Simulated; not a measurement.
**SnH₂ (triplet): correlated methods under varied settings at angle H2–Sn1–H3 = 119.8°**

What do other methods and options give for SnH₂ (triplet) at this geometry, and how long do they take?

The runs use an electronic-structure code, Gaussian basis; the settings change from run to run.

14 further runs of the same task are left out: 13 that didn't finish, 1 set aside as unsound or not needed.

## Step 1: The system

The geometry derives from a PBE0/def2-TZVP stationary point (not a proven minimum). One angle is set to the value named; bond lengths are kept. No spin-orbit coupling is included. Elements past krypton take def2 core potentials.

3 atoms, charge 0, spin multiplicity 3.

Atoms are counted from 1 here; the program's logs count them from 0.

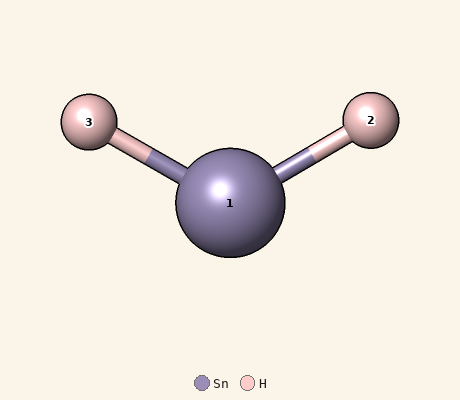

The structure; tin purple, hydrogen pink; atoms are numbered from 1 in the order of the file.

## Step 2: BCCD(T) on UHF/def2-SVP

Input file in.yaml:

```yaml
crystal:
  periodic: [false, false, false]
  atoms:
    - {symbol: Sn, position_ang: [0.000000, -0.014362, 0.000000]}
    - {symbol: H, position_ang: [0.000000, 0.845744, -1.483762]}
    - {symbol: H, position_ang: [0.000000, 0.845744, 1.483762]}
basis:
  gaussian: {orbitals: def2-SVP}
magnetization: {spin_polarized: true, initial_magnetization: 2}
hamiltonian: {pseudopotentials: {relativity: scalar}}
correlation: {method: bccd_t, electrons: valence}
```

Launch:

```sh
$ dft run in.yaml --threads 1 --pin off --events-out ev --progress --plain --max-ram 2393MiB
```

The program printed:

```text
Functional definition: HF
  name "HF"
  cite "Fock, Z. Phys. 61, 126 (1930) doi:10.1007/BF01340294"
  parent pbe
  exchange = exact_x
  correlation = 0
444 factors; integrals over basis functions are off by at most 5.0e-4 eV
mean field evaluation 1: about -5834.8333 eV, gradient 5.8e0 eV
mean field evaluation 2: about -5834.8387 eV, gradient 5.8e0 eV
mean field evaluation 4: about -5835.3695 eV, gradient 7.4e-1 eV
mean field evaluation 8: about -5835.3847 eV, gradient 4.5e-3 eV
mean field evaluation 16: about -5835.3622 eV, gradient 7.4e-1 eV
mean field -5835.38473286 eV, -214.4464335668 hartree, gradient 7.8e-7 eV, S^2 2.004967; 0 other end points of the search recorded, 0 dependent functions left out
4 core orbitals not correlated: weight in the atoms' cores, before any rotation towards them, 1.000 or more for the frozen orbitals, at most 0.000 for the correlated occupied ones
reference -5835.38473286 eV, -214.4464335668 hartree; 9, 7 occupied and 23, 25 virtual orbitals, 444 factors
second order -2.38209442 eV of doubles, -0.00000000 eV of singles
cycle   1  -2.76118065 eV  change   -3.8e-1 eV  update   5.5e-2
cycle   2  -2.92524975 eV  change   -1.6e-1 eV  update   2.3e-2
cycle   3  -2.93639262 eV  change   -1.1e-2 eV  update   7.3e-3
cycle   4  -2.93532029 eV  change    1.1e-3 eV  update   2.8e-3
cycle   5  -2.93489144 eV  change    4.3e-4 eV  update   9.2e-4
cycle   6  -2.93485126 eV  change    4.0e-5 eV  update   2.6e-4
cycle   7  -2.93494209 eV  change   -9.1e-5 eV  update   7.9e-5
cycle   8  -2.93494717 eV  change   -5.1e-6 eV  update   2.8e-5
cycle   9  -2.93493312 eV  change    1.4e-5 eV  update   1.1e-5
perturbative correction -0.07837462 eV, -0.0028802140 hartree
Total energy: -5838.39804060 eV, -214.5571705836 hartree
Relativity: scalar
```

Run time: 1.1 s. Hardware: 1 thread of Arm Neoverse V2, shared host.

From the report: ⟨S²⟩ of the determinant 2.005 (pure triplet: 2.00); correlation -3.0133 eV; largest double amplitude 0.06.

## Step 3: HF/def2-SVPD

Input file in.yaml:

```yaml
crystal:
  periodic: [false, false, false]
  atoms:
    - {symbol: Sn, position_ang: [0.000000, -0.014362, 0.000000]}
    - {symbol: H, position_ang: [0.000000, 0.845744, -1.483762]}
    - {symbol: H, position_ang: [0.000000, 0.845744, 1.483762]}
basis:
  gaussian: {orbitals: def2-SVPD}
magnetization: {spin_polarized: false, initial_magnetization: 2}
hamiltonian: {xc: hf}
output: {forces: true, orbitals: {seedname: orbitals}}
```

Same command.

The program printed, shortened:

```text
Functional definition: HF
  name "HF"
  cite "Fock, Z. Phys. 61, 126 (1930) doi:10.1007/BF01340294"
  parent pbe
[...]
584 factors; integrals over basis functions are off by at most 2.8e-4 eV
[...]
mean field -5835.33800061 eV, -214.4447161881 hartree, gradient 2.6e-5 eV, S^2 2.000000; 0 other end points of the search recorded, 0 dependent functions left out
[...]
reference -5835.33800061 eV, -214.4447161881 hartree; 13, 11 occupied and 35, 37 virtual orbitals, 584 factors
Total energy: -5835.33800061 eV, -214.4447161881 hartree
Atom 0 at     0.000000    -0.014362     0.000000 Å, force    -0.000000     0.042918     0.000000 eV/Å
Atom 1 at     0.000000     0.845744    -1.483762 Å, force    -0.000000    -0.021459     0.142611 eV/Å
Atom 2 at     0.000000     0.845744     1.483762 Å, force     0.000000    -0.021459    -0.142611 eV/Å
Dipole moment:     0.000000    -0.059773     0.000000 e Å
```

It took 0.54 s on 1 thread of Arm Neoverse V2, shared host.

## Step 4: NEVPT2(4,4)/def2-SVPD

Edit in.yaml of step 3 so:

```diff
@@ -9,3 +9,3 @@
 magnetization: {spin_polarized: false, initial_magnetization: 2}
-hamiltonian: {xc: hf}
-output: {forces: true, orbitals: {seedname: orbitals}}
+correlation: {method: sc_nevpt2, electrons: outside_noble_gas, active_space: {window: {electrons: 4, orbitals: 4}, states: [{multiplicity: 3, weights: [1, 1, 1]}, {multiplicity: 5, weights: [1]}], root: 1}}
+accuracy: high
```

The command is unchanged.

The program printed, shortened:

```text
Functional definition: HF
  name "HF"
  cite "Fock, Z. Phys. 61, 126 (1930) doi:10.1007/BF01340294"
  parent pbe
[...]
1082 factors; integrals over basis functions are off by at most 2.2e-9 eV
[...]
mean field -5835.33804392 eV, -214.4447177798 hartree, gradient 1.2e-8 eV, S^2 2.000000; 0 other end points of the search recorded, 0 dependent functions left out
reference -5835.33804392 eV, -214.4447177798 hartree; 13, 11 occupied and 35, 37 virtual orbitals, 1082 factors
state -5835.31044050 eV, -214.4437033729 hartree
state -5831.18252233 eV, -214.2920051781 hartree
state -5830.74949468 eV, -214.2760917055 hartree
state -5835.31044050 eV, -214.4437033729 hartree; corrected -5837.22711122 eV, -214.5141397227 hartree
state -5831.18252233 eV, -214.2920051781 hartree; corrected -5833.41294932 eV, -214.3739718582 hartree
state -5830.74949468 eV, -214.2760917055 hartree; corrected -5832.87919446 eV, -214.3543567288 hartree
state -5828.69605079 eV, -214.2006290343 hartree
state -5828.69605079 eV, -214.2006290343 hartree; corrected -5830.40305139 eV, -214.2633601495 hartree
Total energy: -5833.41294932 eV, -214.3739718582 hartree
```

Run time: 2 s. Hardware: 1 thread of Arm Neoverse V2, shared host.

From the report: 18 determinants; active occupations (of the averaged states) 1.51, 1.18, 0.77, 0.54.

## Step 5: CCSD on UHF/def2-SVP

Input file in.yaml:

```yaml
crystal:
  periodic: [false, false, false]
  atoms:
    - {symbol: Sn, position_ang: [0.000000, -0.014362, 0.000000]}
    - {symbol: H, position_ang: [0.000000, 0.845744, -1.483762]}
    - {symbol: H, position_ang: [0.000000, 0.845744, 1.483762]}
basis:
  gaussian: {orbitals: def2-SVP}
magnetization: {spin_polarized: true, initial_magnetization: 2}
correlation: {method: ccsd, electrons: valence}
output: {forces: true}
```

The command is unchanged.

The program printed, shortened:

```text
Functional definition: HF
  name "HF"
  cite "Fock, Z. Phys. 61, 126 (1930) doi:10.1007/BF01340294"
  parent pbe
[...]
444 factors; integrals over basis functions are off by at most 5.0e-4 eV
[...]
mean field -5835.38447277 eV, -214.4464240086 hartree, gradient 7.8e-7 eV, S^2 2.004966; 0 other end points of the search recorded, 0 dependent functions left out
4 core orbitals not correlated: weight in the atoms' cores, before any rotation towards them, 1.000 or more for the frozen orbitals, at most 0.000 for the correlated occupied ones
reference -5835.38447277 eV, -214.4464240086 hartree; 9, 7 occupied and 23, 25 virtual orbitals, 444 factors
second order -2.38202949 eV of doubles, -0.00000000 eV of singles
cycle   1  -2.75292621 eV  change   -3.7e-1 eV  update   5.5e-2
[...]
cycle  11  -2.93960511 eV  change   -1.0e-7 eV  update   9.0e-7
[...]
Total energy: -5838.32407788 eV, -214.5544525037 hartree
Atom 0 at     0.000000    -0.014362     0.000000 Å, force    -0.000000    -0.020313     0.000000 eV/Å
Atom 1 at     0.000000     0.845744    -1.483762 Å, force    -0.000000     0.010156     0.034454 eV/Å
Atom 2 at     0.000000     0.845744     1.483762 Å, force    -0.000000     0.010156    -0.034454 eV/Å
Dipole moment:     0.000000    -0.051871    -0.000000 e Å
```

Run time: 1.8 s. Hardware: 1 thread of Arm Neoverse V2, shared host.

From the report: ⟨S²⟩ of the determinant 2.005 (pure triplet: 2.00); correlation -2.9396 eV; T1 0.010; largest double amplitude 0.06.

## Step 6: MP2 on ROHF/def2-mTZVP

Input file in.yaml:

```yaml
crystal:
  periodic: [false, false, false]
  atoms:
    - {symbol: Sn, position_ang: [0.000000, -0.014362, 0.000000]}
    - {symbol: H, position_ang: [0.000000, 0.845744, -1.483762]}
    - {symbol: H, position_ang: [0.000000, 0.845744, 1.483762]}
basis:
  gaussian: {orbitals: def2-mTZVP}
magnetization: {spin_polarized: false, initial_magnetization: 2}
hamiltonian: {pseudopotentials: {relativity: scalar}}
correlation: {method: mp2, electrons: outside_noble_gas}
scf: {lower_state_search: off}
```

Launched as before.

The program printed, shortened:

```text
Functional definition: HF
  name "HF"
  cite "Fock, Z. Phys. 61, 126 (1930) doi:10.1007/BF01340294"
  parent pbe
[...]
504 factors; integrals over basis functions are off by at most 2.2e-4 eV
[...]
mean field -5835.34193050 eV, -214.4448606089 hartree, gradient 3.7e-6 eV, S^2 2.000000; 0 other end points of the search recorded, 0 dependent functions left out
9 core orbitals not correlated: weight in the atoms' cores, before any rotation towards them, 0.999 or more for the frozen orbitals, at most 0.001 for the correlated occupied ones
reference -5835.34193050 eV, -214.4448606089 hartree; 4, 2 occupied and 29, 31 virtual orbitals, 504 factors
second order -1.45907271 eV of doubles, -0.02475191 eV of singles
Total energy: -5836.82575511 eV, -214.4993901578 hartree
Relativity: scalar
Checks for a lower state left out: stability, starts, cluster_reference, orbital_swaps, neighbouring_geometries, increment
```

It took 0.36 s on 1 thread of Arm Neoverse V2, shared host.

## Step 7: NEVPT2(4,6)/def2-SVPD

Input file in.yaml:

```yaml
crystal:
  periodic: [false, false, false]
  atoms:
    - {symbol: Sn, position_ang: [0.000000, -0.014362, 0.000000]}
    - {symbol: H, position_ang: [0.000000, 0.845744, -1.483762]}
    - {symbol: H, position_ang: [0.000000, 0.845744, 1.483762]}
basis:
  gaussian: {orbitals: def2-SVPD}
magnetization: {spin_polarized: false, initial_magnetization: 2}
correlation: {method: sc_nevpt2, electrons: outside_noble_gas, active_space: {window: {electrons: 4, orbitals: 6}}}
```

Same command.

The program printed:

```text
Functional definition: HF
  name "HF"
  cite "Fock, Z. Phys. 61, 126 (1930) doi:10.1007/BF01340294"
  parent pbe
  exchange = exact_x
  correlation = 0
584 factors; integrals over basis functions are off by at most 2.8e-4 eV
mean field evaluation 1: about -5834.7650 eV, gradient 6.7e0 eV
mean field evaluation 2: about -5834.7720 eV, gradient 6.7e0 eV
mean field evaluation 4: about -5835.3270 eV, gradient 9.6e-1 eV
mean field evaluation 8: about -5835.3372 eV, gradient 2.1e-1 eV
mean field -5835.33800061 eV, -214.4447161881 hartree, gradient 2.1e-6 eV, S^2 2.000000; 0 other end points of the search recorded, 0 dependent functions left out
reference -5835.33800061 eV, -214.4447161881 hartree; 13, 11 occupied and 35, 37 virtual orbitals, 584 factors
state -5836.05027580 eV, -214.4708918188 hartree
state -5836.05027580 eV, -214.4708918188 hartree; corrected -5837.26728531 eV, -214.5156160934 hartree
Total energy: -5837.26728531 eV, -214.5156160934 hartree
```

It took 2.7 s on 1 thread of Arm Neoverse V2, shared host.

From the report: 112 determinants; active occupations 1.96, 1.00, 1.00, 0.03, 0.01, 0.01.

## Step 8: MP2 on ROHF/def2-SVP

Input file in.yaml:

```yaml
crystal:
  periodic: [false, false, false]
  atoms:
    - {symbol: Sn, position_ang: [0.000000, -0.014362, 0.000000]}
    - {symbol: H, position_ang: [0.000000, 0.845744, -1.483762]}
    - {symbol: H, position_ang: [0.000000, 0.845744, 1.483762]}
basis:
  gaussian: {orbitals: def2-SVP}
magnetization: {spin_polarized: false, initial_magnetization: 2}
correlation: {method: mp2, electrons: valence}
```

Same command.

The program printed:

```text
Functional definition: HF
  name "HF"
  cite "Fock, Z. Phys. 61, 126 (1930) doi:10.1007/BF01340294"
  parent pbe
  exchange = exact_x
  correlation = 0
444 factors; integrals over basis functions are off by at most 5.0e-4 eV
mean field evaluation 1: about -5834.7824 eV, gradient 6.7e0 eV
mean field evaluation 2: about -5834.7867 eV, gradient 6.7e0 eV
mean field evaluation 4: about -5835.3174 eV, gradient 8.8e-1 eV
mean field evaluation 8: about -5835.3250 eV, gradient 1.9e-3 eV
mean field -5835.32496855 eV, -214.4442372691 hartree, gradient 4.3e-7 eV, S^2 2.000000; 0 other end points of the search recorded, 0 dependent functions left out
mean field evaluation 16: about -5835.2837 eV, gradient 2.1e0 eV
4 core orbitals not correlated: weight in the atoms' cores, before any rotation towards them, 1.000 or more for the frozen orbitals, at most 0.000 for the correlated occupied ones
reference -5835.32496855 eV, -214.4442372691 hartree; 9, 7 occupied and 23, 25 virtual orbitals, 444 factors
second order -2.39779821 eV of doubles, -0.04119440 eV of singles
Total energy: -5837.76396116 eV, -214.5338685941 hartree
```

It took 0.33 s on 1 thread of Arm Neoverse V2, shared host.

## Step 9: CISD/def2-mTZVP

Edit in.yaml of step 8 so:

```diff
@@ -7,4 +7,5 @@
 basis:
-  gaussian: {orbitals: def2-SVP}
+  gaussian: {orbitals: def2-mTZVP}
 magnetization: {spin_polarized: false, initial_magnetization: 2}
-correlation: {method: mp2, electrons: valence}
+correlation: {active_space: {ras: {orbitals: [2, 2, 29], electrons: 6, max_holes: 2, max_particles: 2}, fixed_orbitals: true}}
+output: {forces: true}
```

The command is unchanged.

The program printed, shortened:

```text
Functional definition: HF
  name "HF"
  cite "Fock, Z. Phys. 61, 126 (1930) doi:10.1007/BF01340294"
  parent pbe
[...]
504 factors; integrals over basis functions are off by at most 2.2e-4 eV
[...]
mean field -5835.34165403 eV, -214.4448504490 hartree, gradient 3.7e-6 eV, S^2 2.000000; 0 other end points of the search recorded, 0 dependent functions left out
reference -5835.34165403 eV, -214.4448504490 hartree; 13, 11 occupied and 29, 31 virtual orbitals, 504 factors
state -5837.32698851 eV, -214.5178101454 hartree
[...]
Total energy: -5837.32698851 eV, -214.5178101454 hartree
Atom 0 at     0.000000    -0.014362     0.000000 Å, force     0.000000    -0.300584     0.000000 eV/Å
Atom 1 at     0.000000     0.845744    -1.483762 Å, force    -0.000000     0.150292    -0.228528 eV/Å
Atom 2 at     0.000000     0.845744     1.483762 Å, force    -0.000000     0.150292     0.228528 eV/Å
Dipole moment:     0.000000    -0.040315    -0.000000 e Å
```

Run time: 1.4 s. Hardware: 1 thread of Arm Neoverse V2, shared host.

From the report: 8,624 determinants.

## Step 10: NEVPT2(6,4)/def2-mTZVP

Edit in.yaml of step 9 so:

```diff
@@ -9,3 +9,3 @@
 magnetization: {spin_polarized: false, initial_magnetization: 2}
-correlation: {active_space: {ras: {orbitals: [2, 2, 29], electrons: 6, max_holes: 2, max_particles: 2}, fixed_orbitals: true}}
-output: {forces: true}
+correlation: {method: sc_nevpt2, electrons: outside_noble_gas, active_space: {window: {electrons: 6, orbitals: 4}, states: [{multiplicity: 3, weights: [1, 0.5, 1]}], root: 0}}
+accuracy: high
```

Same command.

The program printed, shortened:

```text
Functional definition: HF
  name "HF"
  cite "Fock, Z. Phys. 61, 126 (1930) doi:10.1007/BF01340294"
  parent pbe
[...]
867 factors; integrals over basis functions are off by at most 3.4e-9 eV
[...]
mean field -5835.34170113 eV, -214.4448521798 hartree, gradient 9.7e-8 eV, S^2 2.000000; 0 other end points of the search recorded, 0 dependent functions left out
reference -5835.34170113 eV, -214.4448521798 hartree; 13, 11 occupied and 29, 31 virtual orbitals, 867 factors
state -5835.06094586 eV, -214.4345346139 hartree
state -5830.28071824 eV, -214.2588644890 hartree
state -5828.91964350 eV, -214.2088459150 hartree
state -5835.06094586 eV, -214.4345346139 hartree; corrected -5836.61881479 eV, -214.4917852411 hartree
state -5830.28071824 eV, -214.2588644890 hartree; corrected -5832.51521734 eV, -214.3409808163 hartree
state -5828.91964350 eV, -214.2088459150 hartree; corrected -5830.98645204 eV, -214.2847997279 hartree
Total energy: -5836.61881479 eV, -214.4917852411 hartree
```

Run time: 1.2 s. Hardware: 1 thread of Arm Neoverse V2, shared host.

From the report: 4 determinants; active occupations (of the averaged states) 2.00, 1.40, 1.40, 1.20.

## Step 11: All runs side by side

```csv
level,correlated,functions,energy (eV),time
BCCD(T) on UHF/def2-SVP (relativity set),valence,36,-5838.3980,1.1 s
HF/def2-SVPD,,48,-5835.3380,0.54 s
"NEVPT2(4,4)/def2-SVPD (excited root 1 of an average)",outside noble gas,48,-5833.4129,2 s
CCSD on UHF/def2-SVP,valence,36,-5838.3241,1.8 s
MP2 on ROHF/def2-mTZVP (relativity set),outside noble gas,42,-5836.8258,0.36 s
"NEVPT2(4,6)/def2-SVPD",outside noble gas,48,-5837.2673,2.7 s
MP2 on ROHF/def2-SVP,valence,36,-5837.7640,0.33 s
CISD/def2-mTZVP,outside noble gas,42,-5837.3270,1.4 s
"NEVPT2(6,4)/def2-mTZVP (lowest root of an average)",outside noble gas,42,-5836.6188,1.2 s
```

## Step 12: Summary of results

| quantity | value |
| --- | --- |
| runs | 9 |
| quickest | MP2 on ROHF/def2-SVP, 0.33 s |
| slowest | NEVPT2(4,6)/def2-SVPD, 2.7 s |

**Reading.** Total energies in different bases, with other cores or another treatment of relativity can't be set against each other. NEVPT2(4,6)/def2-SVPD took 8 times as long as MP2 on ROHF/def2-SVP; the jobs differ in more than the method.
